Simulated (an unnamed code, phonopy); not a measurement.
## Ce: free energy at 300 K against volume, fitted and tested on a withheld row

System: Ce, 1 Ce in the cell, space group Fm-3m. From the study “Ce (Fm-3m): thermal expansion from first principles”.

Method: DFT PBE, scalar-relativistic, plane waves, PAW (unnamed code). C_P at room temperature is 107 % of the classical 3R an atom. In this metal the study includes the electrons' free energy, which adds a term that grows with temperature, so the heat capacities need not level off at 3R. The run has no spin polarisation although the cell holds an element with an open d or f shell; a magnetic state could change the volume and the force constants.

Computed values, one withheld:

```csv
volume (Å³/atom),free energy at 300 K (meV/atom)
26.429,4.28
26.828,3.73
26.993,3.92
27.569,6.34
28.158,11.43
28.759,19.05
29.373,?
```

Q: What free energy at 300 K should the row at volume = 29.373 Å³/atom hold? Fit a suitable law to the other rows.

**Law.** Energy against volume follows the Birch–Murnaghan form, which is a polynomial in the Eulerian strain: third order, a cubic in t = (V/27.569)^(−2/3) − 1. In symbols, E = c0 + c1 t + c2 t² + c3 t³, with free energy at 300 K in meV/atom.

**Fit.** Least squares on 6 rows gives c0 = 6.3413, c1 = -267.992, c2 = 6839.35 and c3 = 635.096.

| volume (Å³/atom) | t | computed | fit | computed − fit |
| --- | --- | --- | --- | --- |
| 26.429 | 0.028553 | 4.28 | 4.280 | 0.000 |
| 26.828 | 0.01833 | 3.73 | 3.731 | -0.001 |
| 26.993 | 0.014176 | 3.92 | 3.918 | 0.002 |
| 27.569 | 0 | 6.34 | 6.341 | -0.001 |
| 28.158 | -0.013994 | 11.43 | 11.429 | 0.001 |
| 28.759 | -0.027779 | 19.05 | 19.050 | 0.000 |

The slope vanishes at t = 0.01954, so the minimum lies at V = 27.569 × (1 + t)^(−3/2) = 26.78 Å³/atom. There B = V d²E/dV² = (4/9)(1 + t)² (d²E/dt²) / V = 38 GPa.

**Prediction.** At volume = 29.373 Å³/atom, t = -0.041376, so the law predicts 29.093 meV/atom. The computed value is 29.10 meV/atom, within one unit of its last digit of the prediction. The row lies beyond the fitted rows, so this is an extrapolation. The miss is of the size of the rounding of the printed values.

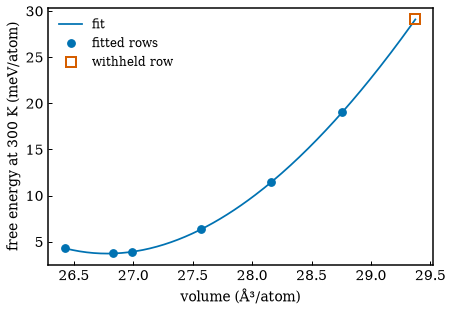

The rows, the fitted law and the withheld row.

Wall times in the study that this comes from, which may hold more runs than are used here (unnamed code, PBE, Ce, 1 atom), all on 4 threads of Intel Xeon Platinum 8559C (Emerald Rapids), shared host:

| run | k-mesh | cutoff | q-mesh | runs | wall time |
| --- | --- | --- | --- | --- | --- |
| SCF | 6×6×6 | 420 eV | – | 1 | 1.4 s |
| cell relaxation | 14×14×14 | 420 eV | – | 1 | 3.3 s |
| cell relaxation | 16×16×16 | 420 eV | – | 2 | 1.5 to 2.6 s each |
| DFPT phonons and thermal expansion | 16×16×16 | 487.2 eV | 2×2×2 | 1 | 3.1 min |
| DFPT phonons and thermal expansion | 16×16×16 | 487.2 eV | 4×4×4 | 1 | 32 min |

[Logs are printed without paths, hosts, clocks, repeated set-up lines and the standing remarks that a program may print on its own settings, such as how far it seeks lower states.]

[Hosts, paths, dates, database ids (printed as entryN), source tags and the programs' standing remarks are cut or masked in the printed files.]

[A step with changed settings may run another functional than the one named; its input shows which.]
